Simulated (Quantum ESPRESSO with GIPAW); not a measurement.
# 19F assignment in PF5

The values are calculated: DFT, PBEsol, plane-wave PAW (pslibrary 1.0.0 recipes), scalar-relativistic, GIPAW shieldings (Quantum ESPRESSO with GIPAW, a patched development version). Shieldings are without the macroscopic shape term, which is common to all sites.

```
P F
1.0
     5.44664    0.00000    0.00000
    -2.72332    4.71693    0.00000
     0.00000    0.00000    6.02490
P F
2 10
Direct
  0.33333 0.66667 0.25000
  0.66667 0.33333 0.75000
  0.66229 0.83114 0.25000
  0.33771 0.16886 0.75000
  0.83114 0.16886 0.75000
  0.16886 0.33771 0.25000
  0.33333 0.66667 0.98386
  0.66667 0.33333 0.48386
  0.66667 0.33333 0.01614
  0.33333 0.66667 0.51614
  0.16886 0.83114 0.25000
  0.83114 0.66229 0.75000
```

The cell is a computed entry of the Materials Project; it need not be the form that is stable at ambient conditions. The coordinates shown are those after relaxation (atoms relaxed).

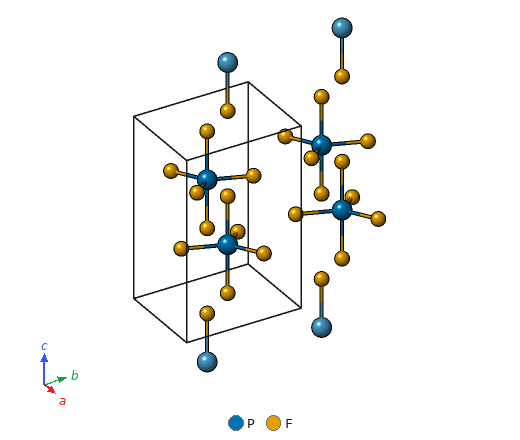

The structure (phosphorus blue, fluorine orange). 1×2×1 cells are drawn. Some periodic images of atoms are drawn too.

The F sites:

| site | atom no. | atoms in cell | site symmetry | surroundings | bonds (Å) |
| --- | --- | --- | --- | --- | --- |
| F(1) | 3 | 6 | mm2 | bound to P | 1.552 |
| F(2) | 7 | 4 | 3m | bound to P | 1.603 |

The lines, in order of position:

| line | σ_iso (ppm) | relative area | span (ppm) | skew |
| --- | --- | --- | --- | --- |
| A | 191.2 | 3 | 189.3 | 0.55 |
| B | 182.1 | 2 | 175.1 | 1.00 |

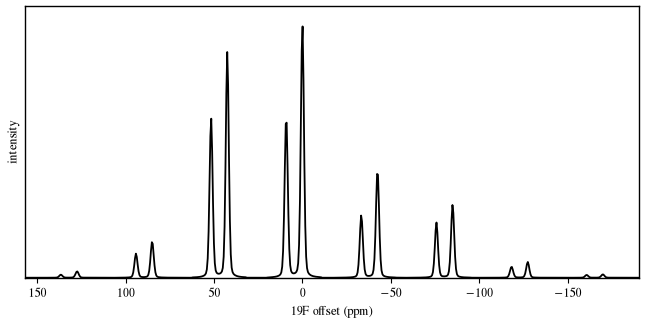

Simulated spectrum: 19F MAS at 40 kHz, 23.5 T (941.8 MHz), lines broadened by 2 ppm; the axis counts ppm from the isotropic position of the most shielded site, as −Δσ; rigid lattice, with dipolar and J couplings left out. Lines over 1.5 % of the strongest (ppm: area): 127.4: 0.03, 94.1: 0.09, 84.9: 0.14, 51.6: 0.63, 42.5: 0.87, 9.2: 0.64, 0.0: 1.00, -33.3: 0.25, -42.5: 0.43, -75.8: 0.21, -84.9: 0.29, -118.3: 0.04, -127.4: 0.06.

**Question.** Which site gives which line?

The calculated assignment is A is F(1) (bound to P); B is F(2) (bound to P). The areas settle A and B, whose multiplicities are unique. F(2) lies on an axis of order three or more, which demands an axial or isotropic tensor.

Measured cost of this study's runs, whether or not they are used above (PBEsol, PF5, 12 atoms, k-mesh 3×3×3, cutoff 55 Ry), all on 4 MPI ranks of Arm Neoverse V1, shared host:

| program | run | wall time |
| --- | --- | --- |
| Quantum ESPRESSO's pw.x | SCF | 29 s |
| Quantum ESPRESSO's gipaw.x | NMR shieldings | 3.9 min |

Each time is that of one step. Some steps read the files of earlier runs, which need not all be listed here.

[Banner, clock, file and message-heading lines were taken out of the pw.x and gipaw.x logs.]

[Logs are printed without paths, hosts, clocks, repeated set-up lines and the standing remarks that a program may print on its own settings, such as how far it seeks lower states.]

[Hosts, paths, dates, database ids (printed as entryN), source tags and the programs' standing remarks are cut or masked in the printed files.]

[This study's Quantum ESPRESSO runs used a patched development version (8.0dev).]
